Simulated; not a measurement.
# Single-point calculation, with input and output: Hf$_{32}$SN$_{15}$ (part 1 of 2)

The run: single-point calculation of Hf$_{32}$SN$_{15}$ (defect cell, 48 atoms in the cell). Method and program: DFT PBE, scalar-relativistic, plane waves, PAW, spin-polarised.

The structure derives from a Materials Project entry.

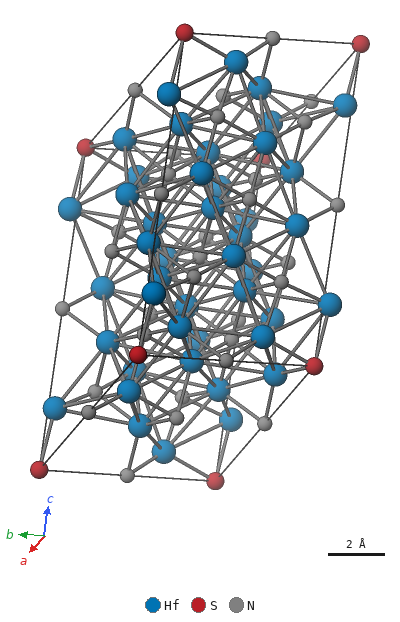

Fig. 1: The structure as given in the input (ball-and-stick view of the cell of the calculation, seen at an oblique angle). An atom can appear more than once, as a periodic image.

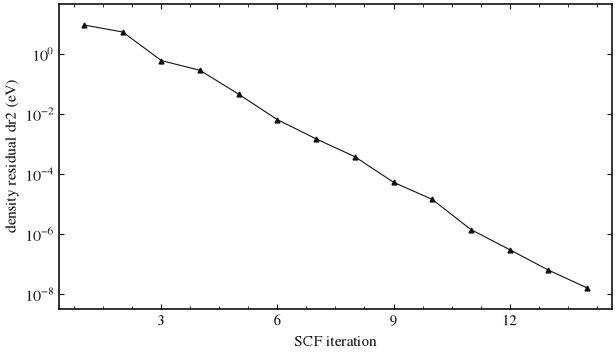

Fig. 2: Convergence of the self-consistent field: density residual dr2 against the SCF iteration. The residual falls at every step.

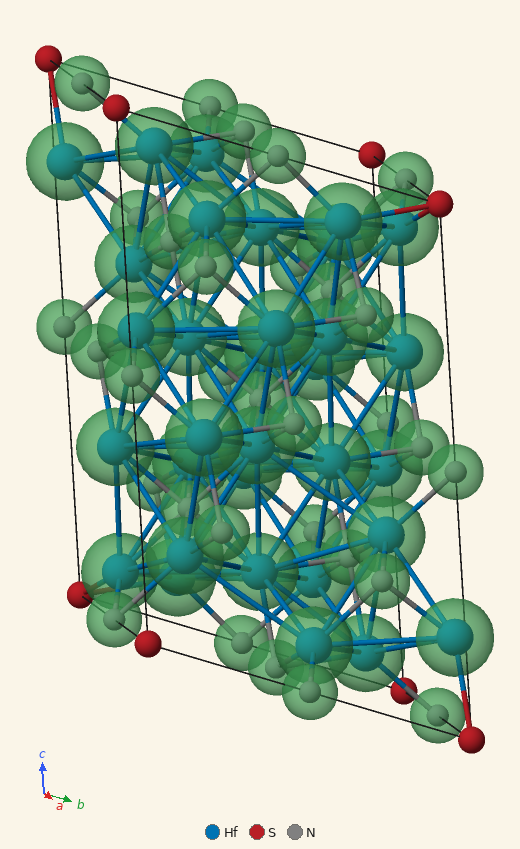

Fig. 3: Isosurface of the valence electron density at 1.5 e/Å³ (green), seen slightly off an axis. Sticks mark near contacts. The outline is the calculation cell. At this value the density breaks into separate islands; it holds about 75 % of the electrons treated as valence (semicore included). It is pinched off along the Hf–N (2.15 Å), Hf–S (2.37 Å), Hf–Hf (2.96 Å) and Hf–N (2.20 Å) contacts. On the grid the lowest density along these lines, outside the cores, is 0.64 e/Å³ (Hf–N, 2.15 Å), 0.56 e/Å³ (Hf–S, 2.37 Å), 0.21 e/Å³ (Hf–Hf, 2.96 Å) and 0.58 e/Å³ (Hf–N, 2.20 Å). Core electrons are frozen (PAW), so the fields are smoothed inside the atomic spheres.

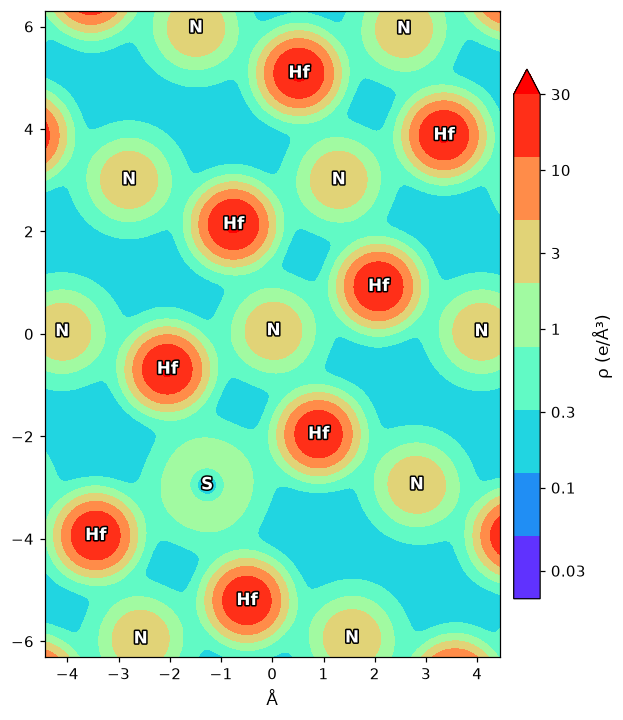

Fig. 4: Valence pseudo-density on the (100) plane of the calculation cell. The section cuts through Hf, S and N sites. Hf–N (2.16 Å): ρ is about 0.65 e/Å³ halfway. Hf–S (2.39 Å): the density is about 0.54 e/Å³ at the midpoint. Hf–N (2.21 Å): the density is about 0.59 e/Å³ at the midpoint. Hf–N (2.23 Å): the density is about 0.56 e/Å³ at the midpoint. Hf–Hf (3.09 Å): the density is about 0.19 e/Å³ at the midpoint. Away from the nuclei the density in this plane falls to 0.16 e/Å³ at its lowest.

The input that produced these results follows, with the program's output.

Input
```yaml
crystal:
  lattice:
    - [5.313124, 5.313124, -3.242098]
    - [-5.313124, 5.313124, 3.242098]
    - [5.313124, -5.313124, 9.726295]
  atoms:
    - { symbol: Hf, position: [0.3142251741, 0.0666801452, 0.0842842733], spin: 0.2 }
    - { symbol: Hf, position: [0.2991385489, 0.3127331048, 0.3311877414] }
    - { symbol: Hf, position: [0.795263868, 0.5633820345, 0.0793225315] }
    - { symbol: Hf, position: [0.2949931802, 0.5614084352, 0.5778285835] }
    - { symbol: Hf, position: [0.2934838047, 0.8081433083, 0.8277891517] }
    - { symbol: Hf, position: [0.7956727698, 0.8114698357, 0.3301443078] }
    - { symbol: Hf, position: [0.7954991632, 0.0626339992, 0.5769625795] }
    - { symbol: Hf, position: [0.7946465623, 0.30713209, 0.8287669793] }
    - { symbol: Hf, position: [0.2051056522, 0.6932924347, 0.1716944734] }
    - { symbol: Hf, position: [0.2041748824, 0.937881931, 0.4233730335] }
    - { symbol: Hf, position: [0.2040197091, 0.188990842, 0.6702740419] }
    - { symbol: Hf, position: [0.7062549704, 0.1924377613, 0.1726006626] }
    - { symbol: Hf, position: [0.7047343727, 0.4390931716, 0.422600859] }
    - { symbol: Hf, position: [0.2044753711, 0.4371493483, 0.9210736043] }
    - { symbol: Hf, position: [0.7005727779, 0.6878461977, 0.6691579013] }
    - { symbol: Hf, position: [0.6855156695, 0.9338077556, 0.9161125493], spin: 0.2 }
    - { symbol: Hf, position: [0.0229736312, 0.3027574856, 0.0890344367], spin: 0.2 }
    - { symbol: Hf, position: [0.0172087353, 0.5345310084, 0.3298011028] }
    - { symbol: Hf, position: [0.5177939265, 0.7822380337, 0.0794927608] }
    - { symbol: Hf, position: [0.0156870753, 0.7823961576, 0.5772206428] }
    - { symbol: Hf, position: [0.0195392496, 0.0296241584, 0.8155403303], spin: 0.2 }
    - { symbol: Hf, position: [0.5183263315, 0.0327707702, 0.3294662648] }
    - { symbol: Hf, position: [0.516512739, 0.2821956512, 0.5788533174] }
    - { symbol: Hf, position: [0.5162489635, 0.5312451224, 0.8283144653] }
    - { symbol: Hf, position: [-0.0198658704, 0.9709131234, 0.1848243841], spin: 0.2 }
    - { symbol: Hf, position: [-0.0159223649, 0.2181236863, 0.4231354822] }
    - { symbol: Hf, position: [0.4834847291, 0.4692251215, 0.1720448009] }
    - { symbol: Hf, position: [-0.01753484, 0.4660420372, 0.670595132] }
    - { symbol: Hf, position: [-0.0232728532, 0.6977272871, 0.9113594738], spin: 0.2 }
    - { symbol: Hf, position: [0.4831499053, 0.7183778538, 0.4215751296] }
    - { symbol: Hf, position: [0.481319229, 0.9676611714, 0.6708720164] }
    - { symbol: Hf, position: [0.4818978523, 0.2182746635, 0.920897078] }
    - { symbol: S, position: [-9.27664e-05, 0.0002431467, 0.0001931366], spin: 0.2 }
    - { symbol: "N", position: [0.0022106808, 0.253297203, 0.2533332775] }
    - { symbol: "N", position: [0.4998517634, 0.5002427676, 0.0001623748] }
    - { symbol: "N", position: [-0.0001305462, 0.5002469338, 0.5002181832] }
    - { symbol: "N", position: [-0.0025270827, 0.7472321378, 0.747031931] }
    - { symbol: "N", position: [0.5000235338, 0.7504341105, 0.250692644] }
    - { symbol: "N", position: [0.4998182574, 0.0003021344, 0.5002092727] }
    - { symbol: "N", position: [0.4997053803, 0.2499995734, 0.7497241196] }
    - { symbol: "N", position: [-0.0001513882, 0.5002580768, 0.0001856713] }
    - { symbol: "N", position: [0.0003302037, 0.7483126664, 0.2513899683] }
    - { symbol: "N", position: [-0.0001686809, 0.0002747415, 0.5001826339] }
    - { symbol: "N", position: [0.4998201698, 0.0002328414, 0.0001587475] }
    - { symbol: "N", position: [0.504007869, 0.2537349046, 0.2534641875] }
    - { symbol: "N", position: [-0.0006734657, 0.2522423862, 0.7489450749] }
    - { symbol: "N", position: [0.4998135383, 0.5002562843, 0.5001821322] }
    - { symbol: "N", position: [0.4957149785, 0.7467857356, 0.74700776] }
magnetization:
  spin_polarized: true
basis:
  ecutwfc: 420
  fft_grid_basis: typed
kpoints:
  mp_grid: { grid: [2, 2, 2] }
hamiltonian:
  xc: pbe
  pseudopotentials: { kind: paw }
scf:
  occupations: { method: gaussian, width: 0.05 }
output:
  forces: true
  stress: false
  eigenvalues: true
  bader: true
  write_density: true
  volumetric_format: npy
  populations: true
```

Command:
```bash
dft run input.yaml --threads 8 --pin off --max-ram 16384MiB --backend cpu --events-out ev --progress --plain --runs-dir out
```

What the program printed
```
Engine: dft, aarch64-unknown-linux-gnu
Pseudopotentials: kind: paw
Pseudopotential: Hf, paw, valence charge 26, recommended cutoff 420 eV (normal), Hf.paw
Pseudopotential: S, paw, valence charge 6, recommended cutoff 420 eV (normal), S.paw
Pseudopotential: N, paw, valence charge 5, recommended cutoff 420 eV (normal), N.paw
Functional definition: PBE
  parameter kappa = 0.804
  parameter beta = 0.06672455060314922
  exchange = pbe_x(kappa = kappa, mu = beta*pi^2/3)
  correlation = pbe_c(beta = beta)
Crystal: 48 atoms, lattice volume = 732.177 Å³
Basis set: ecut = 420 eV, 14327 PW (Γ), exchange–correlation on 120×120×180 points (8 copies of the dense FFT grid, shifted against one another)
Bands: 549, of which v1, the nominal top of the filled ones, is band 457 counted from 1 (456 counted from 0)
Symmetry: 1 space group operations
Space group: P1 (ITA 1), of the structure as read, at distance tolerance 9.0e-5 Å
Magnetic group: BNS 1.1 (UNI 1), of the structure as read, at distance tolerance 9.0e-5 Å
k-points: 8
Non-local potential: Hf, projectors of the file, l = 0: 3, l = 1: 2, l = 2: 2, l = 3: 3
Non-local potential: S, projectors of the file, l = 0: 2, l = 1: 2, l = 2: 2
Non-local potential: N, projectors of the file, l = 0: 2, l = 1: 2, l = 2: 1
PAW form: soft (Blöchl's): semilocal exchange-correlation on the pseudo side does not see the compensation charge
PAW one-centre angular grid: Hf, 590 points (default); XC on 64 Gauss nodes
PAW one-centre angular grid: S, 110 points (default); XC on 64 Gauss nodes
PAW one-centre angular grid: N, 110 points (default); XC on 64 Gauss nodes
Initial density: superposition of atomic densities (chi_scale 0.1, normalization cell, long waves kept (reshape's long-wave potential 0.06 eV rms))
Starting moments: Σ|m| = 1.4 μB on 7 of 48 sites
Initial wavefunctions: pseudopotential atomic-orbital guess
Functional: x = pbe(κ = 0.804, μ = 0.2195149727645171), c = pbe(β = 0.06672455060314922)
iter 1 solved again at ethr=1.02e-3 eV; its pass at ethr=3.10e-3 eV (dr2=9.34e0 eV) is discarded
SCF iter   1: F=—  HF=-509800.692359 eV  |F-HF|=—  |Δ(HF+E_count)|=         —  Δρ=2.09e-2 (↑2.09e-2 ↓2.03e-2)  dr2=9.33e0  dr2_m=3.21e-2  M=0.100 μB ∫|m|=0.239 μB  β_m=0.30  ethr=1.02e-3  ⟨swp⟩=2.0  Hψ=36846  notcnv=0
Mixer restart at iter 1: flushing history
preconditioner: auto → Kerker (q_TF=auto, 2.831 Å⁻¹)  [metal: Δε(μ)=0.040 eV  Ē_g=17.504 eV  σ=0.050 eV  W_gap=0.42  n_scr=284 (ndim 8)  ℏωp=40.0 eV  f_vac=0.000  D(μ)=13.43/eV (n_scr^D=74)]
spin=Collinear: Kerker preconditioning applied to the charge; magnetization (m = ρ↑ − ρ↓) channel mixes plain (no charge-response kernel on spin).
SCF iter   2: F=—  HF=-509800.554802 eV  |F-HF|=—  |Δ(HF+E_count)|=   1.38e-1  Δρ=1.54e-2 (↑1.54e-2 ↓1.50e-2)  dr2=5.45e0  dr2_m=1.65e-2  M=0.081 μB ∫|m|=0.196 μB  β_m=0.65  ethr=1.02e-3  ⟨swp⟩=1.8  Hψ=8892  notcnv=0
SCF iter   3: F=—  HF=-509801.034894 eV  |F-HF|=—  |Δ(HF+E_count)|=   4.80e-1  Δρ=3.06e-3 (↑3.03e-3 ↓3.06e-3)  dr2=6.08e-1  dr2_m=5.87e-5  M=0.011 μB ∫|m|=0.045 μB  β_m=0.60  ethr=5.97e-4  ⟨swp⟩=3.6  Hψ=14423  notcnv=0
SCF iter   4: F=—  HF=-509800.920529 eV  |F-HF|=—  |Δ(HF+E_count)|=   1.14e-1  Δρ=2.06e-3 (↑2.06e-3 ↓2.04e-3)  dr2=2.88e-1  dr2_m=5.57e-5  M=0.003 μB ∫|m|=0.025 μB  β_m=0.77  ethr=6.65e-5  ⟨swp⟩=2.2  Hψ=17122  notcnv=0  defer=1368
SCF iter   5: F=—  HF=-509800.881277 eV  |F-HF|=—  |Δ(HF+E_count)|=   3.93e-2  Δρ=1.12e-3 (↑1.12e-3 ↓1.12e-3)  dr2=4.60e-2  dr2_m=2.79e-6  M=0.001 μB ∫|m|=0.006 μB  β_m=0.69  ethr=3.15e-5  ⟨swp⟩=2.0  Hψ=13788  notcnv=0  defer=1368
SCF iter   6: F=—  HF=-509800.865849 eV  |F-HF|=—  |Δ(HF+E_count)|=   1.54e-2  Δρ=3.16e-4 (↑3.16e-4 ↓3.13e-4)  dr2=6.55e-3  dr2_m=1.58e-6  M=-0.000 μB ∫|m|=0.003 μB  β_m=0.85  ethr=5.03e-6  ⟨swp⟩=2.1  Hψ=14669  notcnv=0  defer=1368
SCF iter   7: F=—  HF=-509800.866255 eV  |F-HF|=—  |Δ(HF+E_count)|=   4.06e-4  Δρ=1.42e-4 (↑1.39e-4 ↓1.42e-4)  dr2=1.50e-3  dr2_m=8.54e-8  M=-0.000 μB ∫|m|=0.001 μB  β_m=0.92  ethr=7.17e-7  ⟨swp⟩=2.0  Hψ=16094  notcnv=0  defer=1368
SCF iter   8: F=—  HF=-509800.866396 eV  |F-HF|=—  |Δ(HF+E_count)|=   1.41e-4  Δρ=9.49e-5 (↑9.43e-5 ↓9.49e-5)  dr2=3.84e-4  dr2_m=1.04e-8  M=-0.000 μB ∫|m|=0.001 μB  β_m=0.69  ethr=1.64e-7  ⟨swp⟩=2.0  Hψ=16062  notcnv=0  defer=1368
SCF iter   9: F=—  HF=-509800.865910 eV  |F-HF|=—  |Δ(HF+E_count)|=   4.87e-4  Δρ=3.28e-5 (↑3.28e-5 ↓3.23e-5)  dr2=5.38e-5  dr2_m=9.00e-9  M=0.000 μB ∫|m|=0.000 μB  β_m=0.84  ethr=4.20e-8  ⟨swp⟩=2.6  Hψ=16113  notcnv=0  defer=1368
SCF iter  10: F=—  HF=-509800.865785 eV  |F-HF|=—  |Δ(HF+E_count)|=   1.25e-4  Δρ=1.48e-5 (↑1.47e-5 ↓1.48e-5)  dr2=1.45e-5  dr2_m=1.71e-9  M=0.000 μB ∫|m|=0.000 μB  β_m=0.92  ethr=5.90e-9  ⟨swp⟩=2.0  Hψ=16096  notcnv=0  defer=1368
SCF iter  11: F=—  HF=-509800.865782 eV  |F-HF|=—  |Δ(HF+E_count)|=   2.71e-6  Δρ=5.13e-6 (↑5.07e-6 ↓5.13e-6)  dr2=1.43e-6  dr2_m=1.39e-10  M=0.000 μB ∫|m|=0.000 μB  β_m=0.91  ethr=1.59e-9  ⟨swp⟩=2.0  Hψ=16096  notcnv=0  defer=1368
SCF iter  12: F=—  HF=-509800.865782 eV  |F-HF|=—  |Δ(HF+E_count)|=   3.32e-7  Δρ=2.75e-6 (↑2.75e-6 ↓2.72e-6)  dr2=3.08e-7  dr2_m=1.61e-11  M=0.000 μB ∫|m|=0.000 μB  β_m=0.70  ethr=1.57e-10  ⟨swp⟩=2.0  Hψ=16096  notcnv=0  defer=1368
SCF iter  13: F=—  HF=-509800.865782 eV  |F-HF|=—  |Δ(HF+E_count)|=   3.65e-7  Δρ=1.31e-6 (↑1.29e-6 ↓1.31e-6)  dr2=6.43e-8  dr2_m=1.43e-11  M=0.000 μB ∫|m|=0.000 μB  β_m=0.76  ethr=3.38e-11  ⟨swp⟩=2.8  Hψ=16122  notcnv=0  defer=1368
SCF iter  14: F=-509800.865782 eV  HF=-509800.865782 eV  |F-HF|=1.16e-8  |Δ(HF+E_count)|=   2.25e-8  Δρ=6.17e-7 (↑6.13e-7 ↓6.17e-7)  dr2=1.64e-8  dr2_m=7.39e-13  M=0.000 μB ∫|m|=0.000 μB  ethr=7.05e-12  ⟨swp⟩=7.4  Hψ=39854  notcnv=0
SCF 1 converged in 14 iterations: F = -509800.865782 eV  dr2 = 1.64e-8
  greatest PAW one-centre occupation: 0.998 electrons in one spin orbital (limit 2), on the Hf atom at site 27 (counted from 0), in its partial waves of l = 0
WARN: the starting moments were not kept: the SCF closed with an absolute magnetisation of 9.2e-6 μB, where they sum to 1.4 μB in size (7 sites). That is at most 0.1 of that sum. Measured as dr2_m measures the in/out step, that magnetisation stands 5.3e-13 eV from none, at or under the dr2_threshold of 1.0e-7 eV: it is no larger than a step whose dr2_m would equal this threshold. The system may hold no moment; this SCF shows only that its start led to no more than that. To try another start: raise the starting moments (crystal.atoms[].spin, magnetization.per_species, magnetization.initial_magnetization, or on a non-collinear deck that types none of these the spinor_matrix: blocks that start its atoms; where the total moment is fixed, keep their sum and leave initial_magnetization as it is; typed ones take the place of any that the run laid by itself, positive ones on a crystal's lanthanoids without a Hubbard term where scf.initial_density.shell_occupations: [] is typed) or, if the notice of its spin-set hold's release reads "site moments contracting" or "site moments show no strong build", lengthen the hold (scf.mixing.spin_hold: { on: { confirm: 4 } }). Each may lead to a state that holds a moment. A second SCF, from the converged charge density, with the starting moments and any scf.initial_density.shell_occupations laid on it anew, would have followed, and was not run: the deck does not ask for one (magnetization.retry_lost_moments is false, the default). To let it run, set magnetization.retry_lost_moments: true and run the deck again, where that key's refused combinations let it; where memory then withholds it, that run's warning says so.
some or all of what a close reads of its open shells is tried by no SCF: some or all of their fillings by name were not asked, since the model of its bands would take too long in so large a cell. Whether a lower state lies along it is not known (a run that goes on reads the state that it goes on from)
SCF converged after 14 iterations
Magnetization: 0.0000 μB (456.5000 up, 456.5000 down)
Absolute magnetization: 0.0000 μB (∫|ρ↑−ρ↓|, with the PAW one-centre terms)
Spin contamination: 0.0000 ħ² per cell (⟨S²⟩ above its minimum at these occupations)
Per-site moments (μB) at R_I (Å): [(-4.328682760936191e-8, 0.8882497092191299), (9.137216389141832e-8, 0.9090320777500129), (4.8912136543205106e-8, 0.9169959970486196), (-3.828551121915444e-8, 0.9071124509185368), (1.2626891369476443e-7, 0.919589722187119), (2.448114469855704e-8, 0.9173968149071384), (1.2395003422781678e-8, 0.9175559087666296), (7.308591342144096e-8, 0.9166838563539681), (7.390670737411728e-8, 0.9165996301883363), (1.1694063942666251e-8, 0.9174367863668633), (2.5003333686082707e-8, 0.9174719981631423), (1.2789696237304386e-7, 0.9194237458691917), (-3.886793258899747e-8, 0.906979711008024), (4.874533201149359e-8, 0.9168789601512325), (9.193256177106403e-8, 0.9091562396791347), (-4.3459833059121e-8, 0.8882784269449155), (-1.2862927741945185e-8, 0.8925390360304274), (3.7140272570629164e-8, 0.9071761892747812), (7.97025213903113e-8, 0.919399416101726), (2.8762679496369087e-8, 0.915415063896825), (8.952556300425237e-9, 0.9004401734910055), (7.604609642689642e-8, 0.9187206086907973), (7.268645621809714e-9, 0.9170852404808116), (6.018450909478011e-8, 0.9193227701445343), (9.55034282792862e-9, 0.9002948703682984), (2.812948348158105e-8, 0.9153339068343064), (5.985608011203811e-8, 0.9192598268500998), (3.796374203973679e-8, 0.9070378269326872), (-1.3563564585364639e-8, 0.8923688609401674), (8.035094327187034e-9, 0.9170583368146389), (7.557893598741972e-8, 0.9185051691650031), (8.016734671597009e-8, 0.9192160239299084), (4.595876992169356e-8, 0.9757754644432056), (7.430476404499436e-9, 0.9102204729997856), (-4.3305602941447756e-8, 0.9168789601512325), (-3.43072228713849e-8, 0.9161511548519404), (7.21845431661452e-9, 0.9104042415926321), (-2.864403098626892e-8, 0.9165996301883363), (-5.0168277314659844e-8, 0.9174367863668633), (-2.8883827440447044e-8, 0.9166838563539681), (3.909398062650749e-8, 0.8923688609401674), (-1.7784820375940625e-9, 0.9002948703682984), (-4.65364051689874e-8, 0.9153339068343064), (-1.8967701633556175e-8, 0.8882497092191299), (-3.20409449955094e-8, 0.8971430034094113), (-2.021625406714467e-9, 0.9004401734910055), (-2.3725108805145888e-8, 0.9090320777500129), (-3.225545443084943e-8, 0.8969098698774752)]
Free energy (F): -509800.865782 eV
Harris-Foulkes:  -509800.865782 eV  (|F-HF|=1.16e-8)
Internal energy: -509800.843837 eV  (E = F + TS)
E sigma→0 (E₀):  -509800.854809 eV
Entropy (-TS):   -0.021945 eV (-0.457 meV/atom)
Fermi energy:    21.188751 eV
--- Per-component energies (eV) ---
  E_band       = 3326.147590
  E_kinetic    = 15709.778196
  E_local      = -159736.860217  (includes V_loc(G=0)·N_el)
  E_nonlocal   = -39097.590891
  E_hartree    = 75515.718774
  E_xc         = -10636.240319
  E_vxc        = -9803.864769  (∫ρ·V_xc dr)
  E_paw        = -224202.102526  (= ΣΔE_a)
  E_vpaw       = 45223.254462  (= ΣTr[D̂ρ^β])
  E_aug_tail   = 0.001419  (compensation charges beyond the density's cutoff)
  E_ewald      = -167353.548273
  E_smearing   = -0.021945  (= −TS)
  E_closure    = -0.000000  (closes the sum)
  Σ components = -509800.865782   (vs F -509800.865782, Δ=0.00e0)
```

Time and hardware: the run behind this (48 atoms in its input) took 4.7 min (wall time) on 8 threads of Arm Neoverse V2, with a peak memory of 10 GiB. The host was shared, and the program was a development build.
